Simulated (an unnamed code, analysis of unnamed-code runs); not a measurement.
# The self-interstitial S_i (8-fold void) in MgS (Fm-3m) at charge −1, part 2 of 2

Aim: the structure, spin and electronic states of S_i (8-fold void) in MgS (Fm-3m) with charge −1. The model is a cell of 54 host atoms with 1 S put in.

unnamed code; plane-wave PAW DFT, PBEsol; relaxation and single points of a defect supercell at fixed charge in a uniform background.

So far, integral of the absolute spin density (μB): step 2 (geometry, PBEsol) 1.08.

**3. Single point on the relaxed structure**

Level of this step: plane-wave PAW DFT, PBEsol; single point of a charged defect supercell on the structure relaxed with PBEsol (unnamed code).

The relaxed structure is kept and the sampling changed to a 2×2×2 shifted mesh. This run also reports how far each state near the gap is spread, and the spin density at the nuclei.

The sampling is now a 2×2×2 shifted mesh.

qm1_M1.point/input.yaml reads:

```yaml
crystal:
  checkpoint: "../qm1_M1.relax_smeared.run"
  host: checkpoint
total_charge: -1
basis:
  ecutwfc: 420
  xc_grid: 2
hamiltonian:
  xc: pbesol
kpoints:
  mp_grid: { grid: [2, 2, 2], shift: [0.5, 0.5, 0.5] }
magnetization:
  spin_polarized: true
  initial_magnetization: 1
  spin_locking: { lock_magnetization: hard }
scf:
  occupations: { method: fermi_dirac, width: 0.01 }
  max_iter: 80
output:
  forces: true
  eigenvalues: true
  charged_corrections:
    epsilon: 5.53
    static_epsilon: 14.81
    defect_position: [0.25, 0.25, 0.916667]
  eigenstates: { localisation: true }
  populations: true
  efg: {}
  band_densities: [{ bands: [v1, v1] }, { bands: [c1, c1] }]
  write_density: true
  write_potential: true
  volumetric_format: npy
  elf: true
checkpoint:
  read: "../qm1_M1.relax_smeared.run"
  write: "../qm1_M1.point.run"
  compress: false
  write_wavefunctions: false
  write_every: 100000
```

Launch:

```sh
$ dft run input.yaml --threads 4 --pin off --max-ram 7536MiB --backend cpu --events-out ev --progress --plain --runs-dir out
```

Numbers of over 12 decimals in the logs are rounded to 6 here.

The log of the run:

```text
[...]
Warning: the atoms were moved onto the symmetric positions of the space group found under crystal.symmetry.tolerance 1.0e-5 (fractional; [...]
Warning: crystal.symmetry: narrowed to the stabiliser of the k-point mesh — unitary ops 6 → 2; [...]
Warning: checkpoint.read: the run can stay near the saved state's solution: 55 site(s) moved relative to the saved geometry (max |Δs| = 7.527e-6 fractional); [...]
crystal.checkpoint: the structure is that of <dir>, a `relax` run, at its step 11: its result, under pbesol at a charge of -1 e; 55 atoms read, 0 with a starting moment; crystal.structure_sha256 for this input is
[...]
Crystal: 55 atoms, lattice volume = 939.229 Å³
Basis set: ecut = 420 eV, 18197 PW (Γ), exchange–correlation on 150×150×150 points (8 copies of the dense FFT grid, shifted against one another)
Bands: 275, of which v1, the nominal top of the filled ones, is band 220 counted from 1 (219 counted from 0)
Symmetry: 2 space group operations
k-points: 3 of 8 (time reversal used)
[...]
Starting moments: Σ|m| = 1 μB on 55 of 55 sites; this step starts from the density that it was given
[...]
SCF iter   8: F=-76469.993198 eV  HF=-76469.993198 eV  |F-HF|=4.80e-9  |Δ(HF+E_count)|=   1.30e-8  Δρ=5.20e-7 (↑5.20e-7 ↓4.77e-7)  dr2=1.35e-8  dr2_m=1.59e-10  M=1.000 μB ∫|m|=1.041 μB  ethr=2.28e-11  ⟨swp⟩=16.8  Hψ=12418  notcnv=0
SCF 1 converged in 8 iterations: F = -76469.993198 eV  dr2 = 1.35e-8
[...]
SCF converged after 8 iterations
Stability checked in part: among states of this total moment the steps that led to this state did not find it unstable. No probe was made; neither looks for a lower state of another moment (fixed_total_moment; see scf.lower_state_search)
Magnetization: 1.0000 μB (220.0000 up, 219.0000 down)
Absolute magnetization: 1.0397 μB (∫|ρ↑−ρ↓|, with the PAW one-centre terms)
[...]
Per-site moments (μB) at R_I (Å): [(0.00250567, 1.020013), (0.010489, 1.020113), (0.00194761, 1.020013), [... 52 left out ...]
Free energy (F): -76469.993198 eV
[...]
Internal energy: -76469.990285 eV  (E = F + TS)
E sigma→0 (E₀):  -76469.991742 eV
Entropy (-TS):   -0.002913 eV (-0.053 meV/atom)
Fermi energy:    9.780559 (↑ 9.784460, ↓ 8.715025) eV
[...]
--- Forces (eV/Å), atoms counted from 1 ---
  atom   1  Mg     0.00006028     0.04690212    -0.04667991
  atom   2  S     -0.04629156    -0.03146258     0.03721233
  [... 3 atoms left out ...]
  atom   6  S      0.03665516     0.03263269     0.03263269
  atom   7  Mg     0.02248613    -0.02648073    -0.02648073
  [... 4 atoms left out ...]
  atom  12  S     -0.04629156     0.03721233    -0.03146258
  [... 6 atoms left out ...]
  atom  19  Mg    -0.00307697    -0.00044132    -0.01169861
  [... 4 atoms left out ...]
  atom  24  S      0.14722631    -0.15296689    -0.15296689
  atom  25  Mg     0.00838578     0.00048849     0.00048849
  [... 3 atoms left out ...]
  atom  29  Mg    -0.00307697    -0.01169861    -0.00044132
  atom  30  S      0.02596339    -0.00289472     0.02730738
  [... 24 atoms left out ...]
  atom  55  S     -0.14716003     0.15311944     0.15311944
  max |Σ_I F_I| component: 4.38e-8 eV/Å
--- PAW observables at the nuclei: V_zz in 10²¹ V/m², potentials from the cell's mean, atoms counted from 1 ---
  [... 2 lines on atoms farther from the defect left out ...]
  atom   2  S  V_zz =    -4.943330   η = 0.1310   by run symmetry: allowed
            electrostatic potential = -1634.011731 V   contact ρ = 19697.272957 e/Å³   contact ρ_s (e/Å³): all electrons +0.153378, valence +0.155086
  [... 6 lines on atoms farther from the defect left out ...]
  atom   6  S  V_zz =    -4.830072   η = 0.1220   by run symmetry: allowed
[...]
atom   7  Mg V_zz =    +0.131674   η = 0.0652   by run symmetry: allowed
[...]
atom  12  S  V_zz =    -4.943330   η = 0.1310   by run symmetry: allowed
[...]
atom  19  Mg V_zz =    -2.123516   η = 0.0060   by run symmetry: allowed
[...]
atom  24  S  V_zz =   +11.933892   η = 0.0044   by run symmetry: allowed
[...]
atom  25  Mg V_zz =    -2.117594   η = 0.0120   by run symmetry: allowed
[...]
atom  29  Mg V_zz =    -2.123516   η = 0.0060   by run symmetry: allowed
[...]
atom  30  S  V_zz =    +0.797214   η = 0.6254   by run symmetry: allowed
[...]
atom  55  S  V_zz =   +11.924969   η = 0.0045   by run symmetry: allowed
[...]
--- Charged-cell corrections in eV (Makov–Payne, q = -1.000 e, ε = 5.530 of the electrons, 14.810 with the ions) ---
[...]
E_corr1          = +0.383983  (monopole, q²α_M/2εL)
  F Makov-Payne    = n/a  (the rows are of the electrons' constant alone; dft place-levels tells what screens the charge)
[...]
--- Band table (eV; the first three rows and the last of 6) ---
[...]
[... further k-points left out ...]
--- Löwdin populations: 55 sites ---
  site symbol       q [e]    m [muB]
     0     Mg      8.5694     0.0049
     1      S      7.2770     0.0082
  [... 3 atoms left out ...]
     5      S      7.2769     0.0094
     6     Mg      8.5684     0.0057
  [... 4 atoms left out ...]
    11      S      7.2770     0.0082
  [... 6 atoms left out ...]
    18     Mg      8.5686     0.0073
  [... 4 atoms left out ...]
    23      S      6.8595     0.3088
    24     Mg      8.5677     0.0064
  [... 3 atoms left out ...]
    28     Mg      8.5686     0.0073
    29      S      7.2847    -0.0003
  [... 24 atoms left out ...]
    54      S      6.8597     0.3089
  spilling = 0.010271 (of n_electrons = 439.000000)
--- Band densities, each state counted as filled ---
  window                                       electrons  max residual (eV)  cut levels
  bands: [v1, v1]                    1.000000 + 1.000000             3.1e-4           0
  bands: [c1, c1]                    1.000000 + 1.000000             4.2e-4           0
```

It took 3.7 min on 4 threads of Arm Neoverse N1, shared host; peak memory 4.8 GiB; 14 min of CPU time.

In the SCF lines HF is the Harris–Foulkes energy and dr2 the Hartree energy of the density residual, in eV; the loop may stop once dr2 is under the threshold and the program's other checks hold. Hψ counts applications of the Hamiltonian.

Under PBEsol at a 2×2×2 shifted mesh the largest force component on this structure is 0.15 eV/Å, so it isn't at rest in these settings.

States next to the filling edge at the first k-point, on the run's own zero (eigenstates.tsv). The participation number counts the atoms that a state is spread over, of 55; bands count from 0.

```csv
spin,band,energy (eV),occupation,participation,largest share on,share
down,213,6.398,1.00,24.9,S55,0.09
down,214,6.409,1.00,32.1,S52,0.04
down,215,6.617,1.00,24.5,S2,0.08
down,216,6.787,1.00,9.4,S55,0.21
down,217,6.820,1.00,13.6,S40,0.12
down,218,7.229,1.00,6.8,S42,0.20
down,219,10.047,0.00,10.6,S24,0.21
down,220,10.245,0.00,34.2,Mg33,0.07
down,221,10.267,0.00,33.6,Mg27,0.05
down,222,10.282,0.00,44.9,Mg23,0.05
down,223,10.577,0.00,42.3,Mg15,0.07
up,214,6.396,1.00,32.2,S26,0.04
up,215,6.596,1.00,26.1,S2,0.07
up,216,6.714,1.00,9.6,S55,0.20
up,217,6.780,1.00,13.7,S40,0.12
up,218,7.155,1.00,6.8,S42,0.21
up,219,9.666,1.00,6.7,S24,0.27
up,220,10.218,0.00,36.5,Mg33,0.07
up,221,10.255,0.00,49.1,Mg15,0.03
up,222,10.256,0.00,33.7,Mg27,0.05
up,223,10.544,0.00,43.8,Mg15,0.06
up,224,10.623,0.00,37.4,Mg5,0.05
```

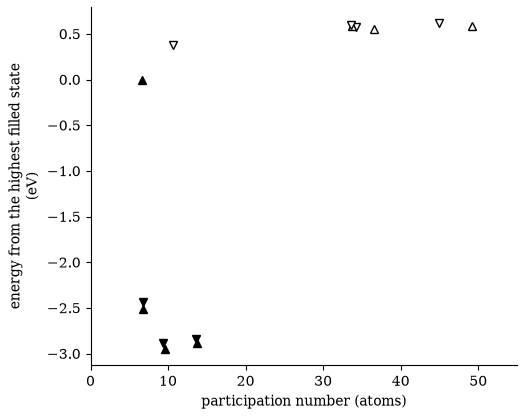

States next to the filling edge at the first k-point: energy against spread. Filled marks are occupied, open marks empty; triangles up and down are the spins.

Valence electrons by atom (Löwdin), nearest atoms first, with the excess over far atoms of the same element, which can also hold differences between inequivalent host sites (the log counts sites from 0):

```csv
atom,distance from the centre (Å),electrons,excess
S55,1.08,6.860,-0.425
Mg7,2.18,8.568,-0.002
Mg25,2.36,8.568,-0.002
Mg29,2.36,8.569,-0.002
Mg19,2.37,8.569,-0.002
S12,2.39,7.277,-0.008
S2,2.39,7.277,-0.008
S6,2.40,7.277,-0.008
```

The largest moments in the atoms' spheres: S55 0.18, S24 0.18, S42 0.01, S6 0.01, S40 0.01, S54 0.01 μB.

Isotropic hyperfine couplings from the contact spin densities (Fermi contact term with core polarisation, no dipolar part), the largest:

```csv
atom,isotope,distance from the centre (Å),contact spin density (e/Å³),A (MHz)
S55,33S,1.08,0.918,46.7
S24,33S,3.32,0.914,46.5
S40,33S,5.53,0.154,7.9
S54,33S,5.52,0.154,7.9
Mg15,25Mg,6.74,0.193,-7.8
S2,33S,2.39,0.153,7.8
S12,33S,2.39,0.153,7.8
S38,33S,4.35,0.112,5.7
S48,33S,4.35,0.112,5.7
S4,33S,5.65,0.111,5.7
```

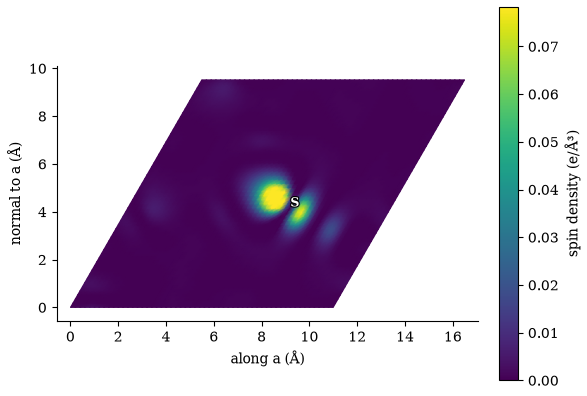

Spin density in the ac plane at fractional y = 0.250, through the centre, with atoms of S within 0.45 Å of it.

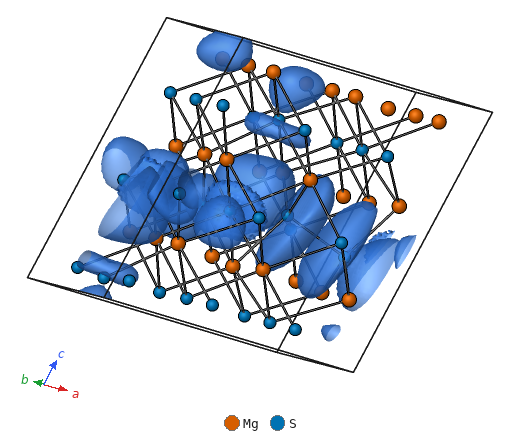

Surface of spin density = 0.002 e/Å³, which holds about 70 % of the integral of its size. Bonds to atoms that aren't drawn are left out.

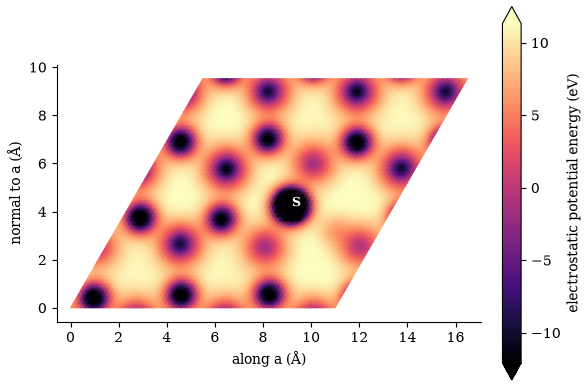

Electrostatic potential energy in the ac plane at fractional y = 0.250, through the centre, with atoms of S within 0.45 Å of it. With pseudopotentials it is smooth inside the atoms' cores, unlike the true potential.

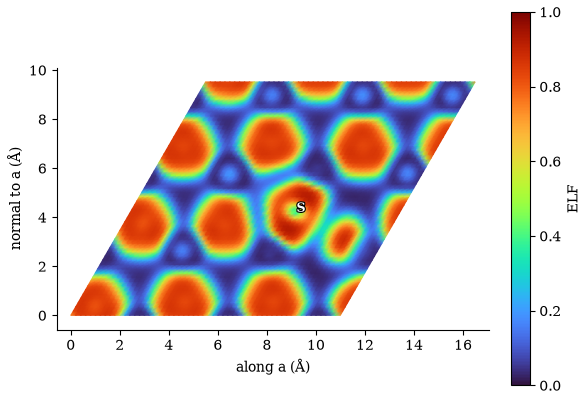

ELF in the ac plane at fractional y = 0.250, through the centre, with atoms of S within 0.45 Å of it. It is the smooth field of the valence electrons, not physical close to the nuclei.

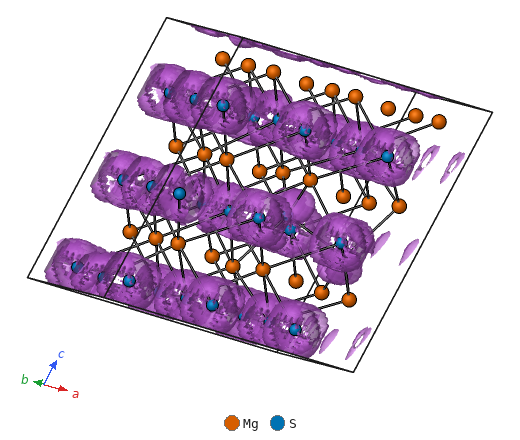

Surface of ELF = 0.85. Bonds to atoms that aren't drawn are left out.

From the caveats of place-levels on the PBEsol run of this state at a 2×2×2 shifted mesh, each cut to its opening words:

- charge −1 (1 μB): it parts from the run at its places by a charge that spreads by about 2.7 Å along one vector (1.6 Å or more is wide), by its potential at epsilon 5.53, taken [...]
- charge −1 (1 μB): its alignment with the host at atomic sites is doubtful: a part of the defect, S at [0.6204, 0.1262, 0.7931], stands 3.32 Å off the defect's place or the [...]
- charge −1 (1 μB): its alignment with the host at atomic sites is doubtful: the mean over the far sites moves by +0.1627 eV from their farther parts to their nearer, more than [...]
- charge −1 (1 μB): its displacements don't fall off away from the defect: farther atoms stand 0.058 Å off the host's places

**4. Outcome**

| Quantity | Value |
| --- | --- |
| charge | −1 |
| total moment | 1.00 μB, locked in the input |
| energy gained in the first finished relaxation of this state as set up | 6.16 eV, from the start as set up |
| largest displacement from the places given at the start | 1.08 Å |
| neighbours of S55 | S 2.24, Mg 2.33, Mg 2.33, Mg 2.33, S 2.97, S 2.97, S 2.97 Å |
| correction by place-levels, image charge and alignment (PBEsol) | -0.06 eV |
| states at the filling edge | filled in part |

What this shows: At charge −1 the cell relaxes by 6.16 eV from its start (a figure that depends in part on that start) in its first finished relaxation; after the last one (PBEsol) atoms stand up to 1.08 Å from the places given at the start. place-levels (PBEsol) holds charge −1 at 1 μB, and puts (−1/−2) at 3.19 eV above the valence top, with a gap of 2.73 eV. The energy fell by 6.160 eV from the randomly displaced start; against the sites as typed, S55 ends farthest off, by 1.08 Å, once the mean shift is taken out. S55 ends 1.08 Å from where it was put, so the defect's name tells the start alone. Against a neutral run at the same places, place-levels reads the difference in charge as wide (2.71 Å where it is widest against the cell, wide from 1.55 Å); the carrier so read can be that of either run. Under PBEsol at a 2×2×2 shifted mesh, some levels at the filling edge are filled in part, under a smearing of 0.01 eV. Limits: PBEsol makes the gap too small and tends to spread out bound carriers; force components of up to 0.15 eV/Å remain in a run at the final settings.

[Logs are printed without paths, hosts, clocks, repeated set-up lines and the standing remarks that a program may print on its own settings, such as how far it seeks lower states.]

[Hosts, paths, dates, database ids (printed as entryN), source tags and the programs' standing remarks are cut or masked in the printed files.]

[A defect's name tells the site on which it was built; relaxed atoms can leave that site.]

[For some hosts the program warned that the k-mesh of the response run may be too coarse for force constants and the static dielectric constant; such warnings are not shown here.]
